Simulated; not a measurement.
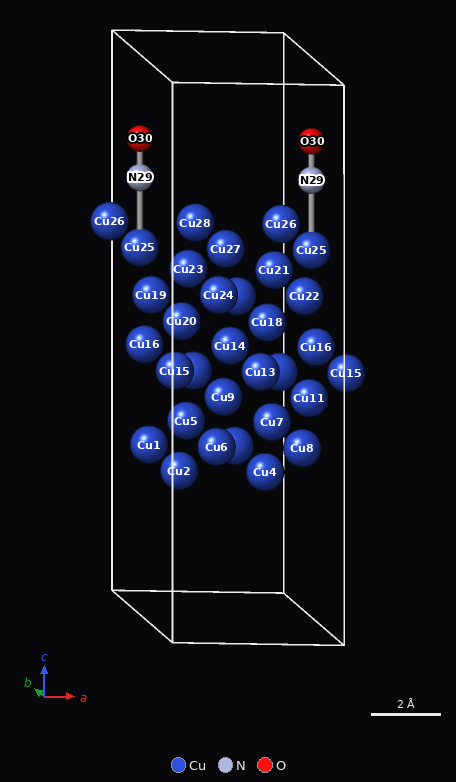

**Figure 1.** The structure as given in the input (ball-and-stick view of the cell of the calculation, with the vacuum cut short, seen slightly off an axis; atoms are numbered from 1 in the order of the input). An atom can appear more than once, as a periodic image.

Geometry relaxation of Cu$_{28}$NO (part 1 of 6)

- system: Cu$_{28}$NO (slab, 30 atoms in the cell)
- method: DFT PBE+D3(BJ), scalar-relativistic, plane waves, PAW, no spin polarisation

The structure derives from an entry of the Crystallography Open Database. The input holds or restrains some coordinates. Forces given for the steps count only the free coordinates. Figures and captions count atoms from 1; the log counts them from 0 in places.

**Output**
```
Engine: dft, x86_64-unknown-linux-gnu
Pseudopotentials: kind: paw
Pseudopotential: Cu, paw, valence charge 19, recommended cutoff 420 eV (normal), Cu.paw
Pseudopotential: N, paw, valence charge 5, recommended cutoff 420 eV (normal), N.paw
Pseudopotential: O, paw, valence charge 6, recommended cutoff 420 eV (normal), O.paw
Functional definition: PBE
  parameter kappa = 0.804
  parameter beta = 0.06672455060314922
  exchange = pbe_x(kappa = kappa, mu = beta*pi^2/3)
  correlation = pbe_c(beta = beta)
Crystal: 30 atoms, lattice volume = 1120.481 Å³
Basis set: ecut = 420 eV, 21967 PW (Γ), exchange–correlation on 72×120×360 points (8 copies of the dense FFT grid, shifted against one another)
Bands: 326, of which v1, the nominal top of the filled ones, is band 272 counted from 1 (271 counted from 0)
Symmetry: 1 space group operations
Space group: P1 (ITA 1), of the structure as read, at distance tolerance 1.0e-4 Å
k-points: 14 of 24 (time reversal used)
Non-local potential: Cu, projectors of the file, l = 0: 3, l = 1: 2, l = 2: 3, l = 3: 1
Non-local potential: N, projectors of the file, l = 0: 2, l = 1: 2, l = 2: 1
Non-local potential: O, projectors of the file, l = 0: 2, l = 1: 2, l = 2: 1
PAW form: soft (Blöchl's): semilocal exchange-correlation on the pseudo side does not see the compensation charge
PAW one-centre angular grid: Cu, 590 points (default); XC on 64 Gauss nodes
PAW one-centre angular grid: N, 110 points (default); XC on 64 Gauss nodes
PAW one-centre angular grid: O, 110 points (default); XC on 64 Gauss nodes
Initial density: superposition of atomic densities (neutral atoms: chi_scale 0, normalization atom), corrected by the library's trained network
Initial wavefunctions: pseudopotential atomic-orbital guess
Functional: x = pbe(κ = 0.804, μ = 0.2195149727645171), c = pbe(β = 0.06672455060314922)
SCF iter   1: F=—  HF=-186456.948796 eV  |F-HF|=—  |Δ(HF+E_count)|=         —  Δρ=6.12e-3  dr2=1.77e0  ethr=1.77e-3  p=-0.099 e·Å  D=-1.60e-2 V/Å  ΔV_dip=0.42 eV  dr2_dipole=7.45e-1  V_vac-E_F(+/−)=4.62/4.20 eV  ⟨swp⟩=7.9  Hψ=21089  notcnv=0  defer=342
efield: sawtooth ramp at fractional position 0.9510 (placed from the atoms, in the widest stretch of the axis that holds none; the zero of the levels goes with the place), width 0.1000; the density the first Hamiltonian is built on has a dipole p = -0.099 e·Å; the dipole correction subtracts the counter field D = -1.60e-2 V/Å, which shifts the + side's vacuum level by +0.42 eV against the − side's; the planar-averaged density in the ramp window peaks in size at 1.0e-5 e/Å³
preconditioner: auto → LDOS  [metal: Δε(μ)=0.021 eV  Ē_g=8.130 eV  σ=0.100 eV  W_gap=0.12  n_scr=262 (ndim 8)  ℏωp=19.8 eV  f_vac=0.646  D(μ)=13.07/eV (n_scr^D=54)  β→1.0]
SCF iter   2: F=—  HF=-186456.912345 eV  |F-HF|=—  |Δ(HF+E_count)|=   3.65e-2  Δρ=5.05e-3  dr2=2.38e-1  ethr=3.26e-4  p=-0.002 e·Å  D=-3.70e-4 V/Å  ΔV_dip=0.01 eV  dr2_dipole=2.78e-2  V_vac-E_F(+/−)=4.44/4.43 eV  ⟨swp⟩=2.0  Hψ=5520  notcnv=0  defer=619
SCF iter   3: F=—  HF=-186456.903503 eV  |F-HF|=—  |Δ(HF+E_count)|=   8.84e-3  Δρ=2.39e-3  dr2=4.04e-2  ethr=4.38e-5  p=-0.008 e·Å  D=-1.27e-3 V/Å  ΔV_dip=0.03 eV  dr2_dipole=1.74e-3  V_vac-E_F(+/−)=4.45/4.42 eV  ⟨swp⟩=2.0  Hψ=6260  notcnv=0  defer=619
SCF iter   4: F=—  HF=-186456.901187 eV  |F-HF|=—  |Δ(HF+E_count)|=   2.32e-3  Δρ=7.36e-4  dr2=4.73e-3  ethr=7.45e-6  p=-0.008 e·Å  D=-1.28e-3 V/Å  ΔV_dip=0.03 eV  dr2_dipole=3.04e-4  V_vac-E_F(+/−)=4.44/4.41 eV  ⟨swp⟩=2.9  Hψ=6314  notcnv=0  defer=619
SCF iter   5: F=—  HF=-186456.901843 eV  |F-HF|=—  |Δ(HF+E_count)|=   6.56e-4  Δρ=3.16e-4  dr2=9.51e-4  ethr=8.71e-7  p=-0.005 e·Å  D=-7.71e-4 V/Å  ΔV_dip=0.02 eV  dr2_dipole=1.05e-7  V_vac-E_F(+/−)=4.44/4.42 eV  ⟨swp⟩=3.0  Hψ=8495  notcnv=0  defer=619
SCF iter   6: F=—  HF=-186456.902380 eV  |F-HF|=—  |Δ(HF+E_count)|=   5.36e-4  Δρ=1.13e-4  dr2=2.25e-4  ethr=1.75e-7  p=-0.004 e·Å  D=-5.77e-4 V/Å  ΔV_dip=0.02 eV  dr2_dipole=1.26e-5  V_vac-E_F(+/−)=4.44/4.42 eV  ⟨swp⟩=2.0  Hψ=6154  notcnv=0  defer=619
SCF iter   7: F=—  HF=-186456.902633 eV  |F-HF|=—  |Δ(HF+E_count)|=   2.54e-4  Δρ=1.07e-4  dr2=1.04e-4  ethr=4.14e-8  p=-0.003 e·Å  D=-4.75e-4 V/Å  ΔV_dip=0.01 eV  dr2_dipole=3.80e-9  V_vac-E_F(+/−)=4.44/4.43 eV  ⟨swp⟩=2.3  Hψ=6260  notcnv=0  defer=602
SCF iter   8: F=-186456.902657 eV  HF=-186456.902655 eV  |F-HF|=1.17e-6  |Δ(HF+E_count)|=   2.19e-5  Δρ=3.80e-5  dr2=2.11e-5  ethr=4.14e-9  p=-0.003 e·Å  D=-4.41e-4 V/Å  ΔV_dip=0.01 eV  dr2_dipole=3.06e-8  V_vac-E_F(+/−)=4.44/4.43 eV  ⟨swp⟩=26.1  Hψ=50713  notcnv=0
SCF 1 converged in 8 iterations: F = -186456.902657 eV  dr2 = 2.11e-5
  greatest PAW one-centre occupation: 1.000 electrons in one spin orbital (limit 2), on the Cu atom at site 26 (counted from 0), in its partial waves of l = 0
relax step   1: F+E_penalty+E_count = -186456.90265656 eV  Δ(F+E_penalty+E_count) = +0.000e0 eV  max|allowed force component| = 1.752e0 eV/Å  Δτ_max = 0.0000 Å  (8 SCF iters, dr2 threshold 2.25e-5 eV, accepted)
Initial density: handed on by an earlier stage of this run
Initial wavefunctions: those handed on with the density
iter 1 solved again at ethr=3.53e-5 eV; its pass at ethr=3.10e-3 eV (dr2=1.92e-1 eV) is discarded
SCF iter   1: F=—  HF=-186457.088997 eV  |F-HF|=—  |Δ(HF+E_count)|=         —  Δρ=6.09e-3  dr2=1.90e-1  ethr=3.53e-5  p=-0.003 e·Å  D=-4.41e-4 V/Å  ΔV_dip=0.01 eV  dr2_dipole=1.58e-2  V_vac-E_F(+/−)=4.45/4.43 eV  ⟨swp⟩=2.0  Hψ=16519  notcnv=0  defer=382
efield: sawtooth ramp at fractional position 0.9510 (handed on by an earlier solve), width 0.1000; the density the first Hamiltonian is built on has a dipole p = -0.003 e·Å; the dipole correction subtracts the counter field D = -4.41e-4 V/Å, which shifts the + side's vacuum level by +0.01 eV against the − side's; the planar-averaged density in the ramp window peaks in size at 6.3e-6 e/Å³
preconditioner: auto → LDOS  [metal: Δε(μ)=0.021 eV  Ē_g=8.166 eV  σ=0.100 eV  W_gap=0.12  n_scr=262 (ndim 8)  ℏωp=19.8 eV  f_vac=0.646  D(μ)=13.06/eV (n_scr^D=54)  β→1.0]
SCF iter   2: F=—  HF=-186457.070822 eV  |F-HF|=—  |Δ(HF+E_count)|=   1.82e-2  Δρ=2.50e-3  dr2=8.06e-2  ethr=3.50e-5  p=-0.006 e·Å  D=-9.52e-4 V/Å  ΔV_dip=0.03 eV  dr2_dipole=4.32e-3  V_vac-E_F(+/−)=4.44/4.42 eV  ⟨swp⟩=3.0  Hψ=7837  notcnv=0  defer=382
SCF iter   3: F=—  HF=-186457.076196 eV  |F-HF|=—  |Δ(HF+E_count)|=   5.37e-3  Δρ=3.12e-3  dr2=8.78e-2  ethr=1.48e-5  p=-0.003 e·Å  D=-5.15e-4 V/Å  ΔV_dip=0.01 eV  dr2_dipole=3.13e-4  V_vac-E_F(+/−)=4.44/4.42 eV  ⟨swp⟩=2.2  Hψ=7834  notcnv=0  defer=382
SCF iter   4: F=—  HF=-186457.067167 eV  |F-HF|=—  |Δ(HF+E_count)|=   9.03e-3  Δρ=1.28e-3  dr2=2.10e-2  ethr=1.48e-5  p=-0.004 e·Å  D=-6.82e-4 V/Å  ΔV_dip=0.02 eV  dr2_dipole=3.42e-4  V_vac-E_F(+/−)=4.44/4.42 eV  ⟨swp⟩=2.0  Hψ=7852  notcnv=0  defer=401
SCF iter   5: F=—  HF=-186457.070739 eV  |F-HF|=—  |Δ(HF+E_count)|=   3.57e-3  Δρ=1.78e-3  dr2=2.37e-2  ethr=3.86e-6  p=-0.007 e·Å  D=-1.21e-3 V/Å  ΔV_dip=0.03 eV  dr2_dipole=8.82e-5  V_vac-E_F(+/−)=4.46/4.42 eV  ⟨swp⟩=2.0  Hψ=7994  notcnv=0  defer=460
SCF iter   6: F=—  HF=-186457.067011 eV  |F-HF|=—  |Δ(HF+E_count)|=   3.73e-3  Δρ=7.28e-4  dr2=5.58e-3  ethr=3.86e-6  p=-0.009 e·Å  D=-1.42e-3 V/Å  ΔV_dip=0.04 eV  dr2_dipole=2.33e-4  V_vac-E_F(+/−)=4.46/4.42 eV  ⟨swp⟩=2.0  Hψ=7790  notcnv=0  defer=467
SCF iter   7: F=—  HF=-186457.067690 eV  |F-HF|=—  |Δ(HF+E_count)|=   6.79e-4  Δρ=5.25e-4  dr2=2.22e-3  ethr=1.03e-6  p=-0.012 e·Å  D=-1.94e-3 V/Å  ΔV_dip=0.05 eV  dr2_dipole=3.99e-5  V_vac-E_F(+/−)=4.48/4.42 eV  ⟨swp⟩=2.0  Hψ=6188  notcnv=0  defer=467
SCF iter   8: F=—  HF=-186457.067501 eV  |F-HF|=—  |Δ(HF+E_count)|=   1.88e-4  Δρ=1.74e-4  dr2=3.11e-4  ethr=4.10e-7  p=-0.014 e·Å  D=-2.19e-3 V/Å  ΔV_dip=0.06 eV  dr2_dipole=4.91e-8  V_vac-E_F(+/−)=4.48/4.43 eV  ⟨swp⟩=2.0  Hψ=6191  notcnv=0  defer=467
SCF iter   9: F=—  HF=-186457.067608 eV  |F-HF|=—  |Δ(HF+E_count)|=   1.07e-4  Δρ=7.66e-5  dr2=6.59e-5  ethr=5.72e-8  p=-0.014 e·Å  D=-2.31e-3 V/Å  ΔV_dip=0.06 eV  dr2_dipole=1.72e-6  V_vac-E_F(+/−)=4.49/4.43 eV  ⟨swp⟩=2.1  Hψ=6276  notcnv=0  defer=463
SCF iter  10: F=-186457.067694 eV  HF=-186457.067674 eV  |F-HF|=1.98e-5  |Δ(HF+E_count)|=   6.54e-5  Δρ=5.13e-5  dr2=2.94e-5  ethr=1.21e-8  p=-0.015 e·Å  D=-2.38e-3 V/Å  ΔV_dip=0.06 eV  dr2_dipole=2.87e-6  V_vac-E_F(+/−)=4.49/4.43 eV  ⟨swp⟩=22.2  Hψ=51261  notcnv=0
SCF 2 converged in 10 iterations: F = -186457.067694 eV  dr2 = 2.94e-5
[... from here on the iterations of each SCF are left out, up to the last one ...]
relax step   2: F+E_penalty+E_count = -186457.06769368 eV  Δ(F+E_penalty+E_count) = -1.650e-1 eV  max|allowed force component| = 1.723e0 eV/Å  Δτ_max = 0.1040 Å  (10 SCF iters, dr2 threshold 1.00e-4 eV, accepted)
[... from here on the SCF iterations and repeated set-up lines of each step are left out, up to the last step ...]
SCF 3 converged in 11 iterations: F = -186457.008973 eV  dr2 = 1.07e-5
relax step   3: F+E_penalty+E_count = -186457.00897303 eV  Δ(F+E_penalty+E_count) = +5.872e-2 eV  max|allowed force component| = 4.790e0 eV/Å  Δτ_max = 0.1948 Å  (11 SCF iters, dr2 threshold 1.00e-4 eV, rejected (line search))
SCF 4 converged in 15 iterations: F = -186457.222832 eV  dr2 = 4.36e-8
relax step   4: F+E_penalty+E_count = -186457.22283182 eV  Δ(F+E_penalty+E_count) = -1.551e-1 eV  max|allowed force component| = 2.458e0 eV/Å  Δτ_max = 0.0974 Å  (15 SCF iters, accepted)
SCF 5 converged in 9 iterations: F = -186457.280894 eV  dr2 = 1.78e-5
relax step   5: F+E_penalty+E_count = -186457.28089410 eV  Δ(F+E_penalty+E_count) = -5.806e-2 eV  max|allowed force component| = 2.516e-1 eV/Å  Δτ_max = 0.0969 Å  (9 SCF iters, dr2 threshold 1.00e-4 eV, accepted)
SCF 6 converged in 10 iterations: F = -186457.285005 eV  dr2 = 7.72e-7
relax step   6: F+E_penalty+E_count = -186457.28500530 eV  Δ(F+E_penalty+E_count) = -4.111e-3 eV  max|allowed force component| = 9.141e-2 eV/Å  Δτ_max = 0.1500 Å  (10 SCF iters, dr2 threshold 3.96e-6 eV, accepted)
SCF 7 converged in 13 iterations: F = -186457.291349 eV  dr2 = 7.10e-8
relax step   7: F+E_penalty+E_count = -186457.29134908 eV  Δ(F+E_penalty+E_count) = -6.344e-3 eV  max|allowed force component| = 2.570e-1 eV/Å  Δτ_max = 0.2000 Å  (13 SCF iters, accepted)
SCF 8 converged in 9 iterations: F = -186457.291148 eV  dr2 = 6.54e-6
relax step   8: F+E_penalty+E_count = -186457.29114793 eV  Δ(F+E_penalty+E_count) = +2.012e-4 eV  max|allowed force component| = 1.064e0 eV/Å  Δτ_max = 0.1950 Å  (9 SCF iters, dr2 threshold 8.72e-6 eV, rejected (line search))
SCF 9 converged in 12 iterations: F = -186457.296809 eV  dr2 = 8.67e-8
relax step   9: F+E_penalty+E_count = -186457.29680929 eV  Δ(F+E_penalty+E_count) = -5.460e-3 eV  max|allowed force component| = 1.984e-1 eV/Å  Δτ_max = 0.0975 Å  (12 SCF iters, accepted)
SCF 10 converged in 7 iterations: F = -186457.300894 eV  dr2 = 1.94e-5
relax step  10: F+E_penalty+E_count = -186457.30089414 eV  Δ(F+E_penalty+E_count) = -4.085e-3 eV  max|allowed force component| = 3.540e-1 eV/Å  Δτ_max = 0.0962 Å  (7 SCF iters, dr2 threshold 2.35e-5 eV, accepted)
SCF 11 converged in 7 iterations: F = -186457.305025 eV  dr2 = 4.27e-5
relax step  11: F+E_penalty+E_count = -186457.30502507 eV  Δ(F+E_penalty+E_count) = -4.131e-3 eV  max|allowed force component| = 4.835e-1 eV/Å  Δτ_max = 0.1461 Å  (7 SCF iters, dr2 threshold 7.47e-5 eV, accepted)
SCF 12 converged in 8 iterations: F = -186457.310738 eV  dr2 = 5.38e-5
relax step  12: F+E_penalty+E_count = -186457.31073765 eV  Δ(F+E_penalty+E_count) = -5.713e-3 eV  max|allowed force component| = 4.354e-1 eV/Å  Δτ_max = 0.1953 Å  (8 SCF iters, dr2 threshold 1.00e-4 eV, accepted)
SCF 13 converged in 7 iterations: F = -186457.318924 eV  dr2 = 3.69e-5
relax step  13: F+E_penalty+E_count = -186457.31892426 eV  Δ(F+E_penalty+E_count) = -8.187e-3 eV  max|allowed force component| = 2.464e-1 eV/Å  Δτ_max = 0.1951 Å  (7 SCF iters, dr2 threshold 1.00e-4 eV, accepted)
SCF 14 converged in 9 iterations: F = -186457.331252 eV  dr2 = 1.63e-5
relax step  14: F+E_penalty+E_count = -186457.33125220 eV  Δ(F+E_penalty+E_count) = -1.233e-2 eV  max|allowed force component| = 1.384e-1 eV/Å  Δτ_max = 0.1951 Å  (9 SCF iters, dr2 threshold 1.94e-5 eV, accepted)
SCF 15 converged in 14 iterations: F = -186457.369031 eV  dr2 = 1.82e-7
relax step  15: F+E_penalty+E_count = -186457.36903099 eV  Δ(F+E_penalty+E_count) = -3.778e-2 eV  max|allowed force component| = 2.212e-1 eV/Å  Δτ_max = 0.2000 Å  (14 SCF iters, dr2 threshold 6.05e-6 eV, accepted)
SCF 16 converged in 12 iterations: F = -186457.428583 eV  dr2 = 4.97e-6
relax step  16: F+E_penalty+E_count = -186457.42858322 eV  Δ(F+E_penalty+E_count) = -5.955e-2 eV  max|allowed force component| = 3.561e-1 eV/Å  Δτ_max = 0.1732 Å  (12 SCF iters, dr2 threshold 1.54e-5 eV, accepted)
SCF 17 converged in 11 iterations: F = -186457.515854 eV  dr2 = 1.73e-5
relax step  17: F+E_penalty+E_count = -186457.51585391 eV  Δ(F+E_penalty+E_count) = -8.727e-2 eV  max|allowed force component| = 5.402e-1 eV/Å  Δτ_max = 0.1545 Å  (11 SCF iters, dr2 threshold 1.00e-4 eV, accepted)
SCF 18 converged in 10 iterations: F = -186457.581965 eV  dr2 = 4.88e-5
relax step  18: F+E_penalty+E_count = -186457.58196486 eV  Δ(F+E_penalty+E_count) = -6.611e-2 eV  max|allowed force component| = 5.211e-1 eV/Å  Δτ_max = 0.1188 Å  (10 SCF iters, dr2 threshold 1.00e-4 eV, accepted)
SCF 19 converged in 10 iterations: F = -186457.615324 eV  dr2 = 4.34e-5
relax step  19: F+E_penalty+E_count = -186457.61532414 eV  Δ(F+E_penalty+E_count) = -3.336e-2 eV  max|allowed force component| = 6.678e-2 eV/Å  Δτ_max = 0.1826 Å  (10 SCF iters, dr2 threshold 1.00e-4 eV, accepted)
SCF 20 converged in 13 iterations: F = -186457.618534 eV  dr2 = 6.15e-8
relax step  20: F+E_penalty+E_count = -186457.61853355 eV  Δ(F+E_penalty+E_count) = -3.209e-3 eV  max|allowed force component| = 4.613e-2 eV/Å  Δτ_max = 0.1234 Å  (13 SCF iters, accepted)
SCF 21 converged in 14 iterations: F = -186457.618575 eV  dr2 = 4.30e-8
relax step  21: F+E_penalty+E_count = -186457.61857479 eV  Δ(F+E_penalty+E_count) = -4.125e-5 eV  max|allowed force component| = 5.041e-1 eV/Å  Δτ_max = 0.1951 Å  (14 SCF iters, accepted)
SCF 22 converged in 6 iterations: F = -186457.620744 eV  dr2 = 9.74e-5
relax step  22: F+E_penalty+E_count = -186457.62074409 eV  Δ(F+E_penalty+E_count) = -2.169e-3 eV  max|allowed force component| = 1.878e-1 eV/Å  Δτ_max = 0.0236 Å  (6 SCF iters, dr2 threshold 1.00e-4 eV, accepted)
SCF 23 converged in 8 iterations: F = -186457.621434 eV  dr2 = 3.74e-6
relax step  23: F+E_penalty+E_count = -186457.62143433 eV  Δ(F+E_penalty+E_count) = -6.902e-4 eV  max|allowed force component| = 3.692e-2 eV/Å  Δτ_max = 0.0424 Å  (8 SCF iters, dr2 threshold 4.89e-6 eV, accepted)
SCF 24 converged in 12 iterations: F = -186457.621707 eV  dr2 = 2.54e-8
relax step  24: F+E_penalty+E_count = -186457.62170704 eV  Δ(F+E_penalty+E_count) = -2.727e-4 eV  max|allowed force component| = 2.817e-2 eV/Å  Δτ_max = 0.0674 Å  (12 SCF iters, accepted)
SCF 25 converged in 11 iterations: F = -186457.621777 eV  dr2 = 5.64e-8
relax step  25: F+E_penalty+E_count = -186457.62177668 eV  Δ(F+E_penalty+E_count) = -6.964e-5 eV  max|allowed force component| = 4.575e-2 eV/Å  Δτ_max = 0.0474 Å  (11 SCF iters, accepted)
SCF 26 converged in 7 iterations: F = -186457.621799 eV  dr2 = 4.27e-8
relax step  26: F+E_penalty+E_count = -186457.62179861 eV  Δ(F+E_penalty+E_count) = -2.192e-5 eV  max|allowed force component| = 1.615e-2 eV/Å  Δτ_max = 0.0018 Å  (7 SCF iters, dr2 threshold 1.22e-6 eV, accepted)
iter 1 solved again at ethr=8.35e-12 eV; its pass at ethr=3.10e-3 eV (dr2=4.53e-8 eV) is discarded
SCF iter   1: F=—  HF=-186457.621759 eV  |F-HF|=—  |Δ(HF+E_count)|=         —  Δρ=2.11e-6  dr2=4.45e-8  ethr=8.35e-12  p=-0.122 e·Å  D=-1.96e-2 V/Å  ΔV_dip=0.52 eV  dr2_dipole=7.51e-10  V_vac-E_F(+/−)=4.98/4.45 eV  ⟨swp⟩=1.9  Hψ=10624  notcnv=0
efield: sawtooth ramp at fractional position 0.9510 (handed on by an earlier solve), width 0.1000; the density the first Hamiltonian is built on has a dipole p = -0.122 e·Å; the dipole correction subtracts the counter field D = -1.96e-2 V/Å, which shifts the + side's vacuum level by +0.52 eV against the − side's; the planar-averaged density in the ramp window peaks in size at 3.7e-6 e/Å³
preconditioner: auto → LDOS  [metal: Δε(μ)=0.012 eV  Ē_g=8.313 eV  σ=0.100 eV  W_gap=0.07  n_scr=262 (ndim 8)  ℏωp=19.8 eV  f_vac=0.648  D(μ)=13.31/eV (n_scr^D=54)  β→1.0]
SCF iter   2: F=-186457.621799 eV  HF=-186457.621799 eV  |F-HF|=8.03e-8  |Δ(HF+E_count)|=   3.92e-5  Δρ=2.68e-6  dr2=5.30e-8  ethr=8.19e-12  p=-0.122 e·Å  D=-1.97e-2 V/Å  ΔV_dip=0.52 eV  dr2_dipole=2.40e-11  V_vac-E_F(+/−)=4.98/4.45 eV  ⟨swp⟩=13.0  Hψ=33402  notcnv=0
SCF 27 converged in 2 iterations: F = -186457.621799 eV  dr2 = 5.30e-8
relax step  27: F+E_penalty+E_count = -186457.62179859 eV  Δ(F+E_penalty+E_count) = +1.458e-8 eV  max|allowed force component| = 1.616e-2 eV/Å  Δτ_max = 0.0000 Å  (2 SCF iters, accepted)
```

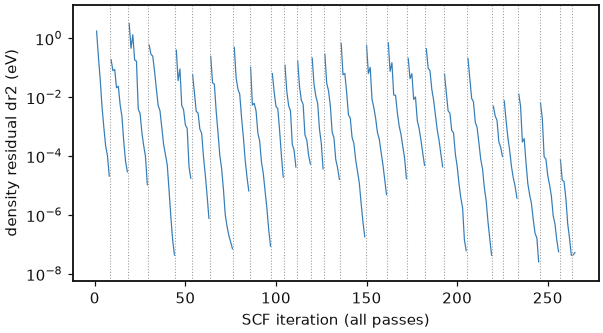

**Figure 2.** Convergence of the self-consistent field: density residual dr2 against the SCF iteration. The dotted lines part the SCF passes of the relaxation: geometry steps, rejected trials and re-solves on a re-selected basis. The 27 passes take 2 to 15 iterations each, 265 in all.

Time and hardware: the PBE+D3(BJ) relaxation behind this (30 atoms in its input) took 1.7 h on 8 threads of Intel Xeon at 2.5 GHz (Skylake/Cascade Lake), with a peak memory of 13 GiB. The command was `dft run input.yaml --threads 8 --pin off --max-ram 22528MiB --backend cpu --events-out ev --progress --plain --runs-dir out`. The host was shared, so the time is rough. The program was a development build.
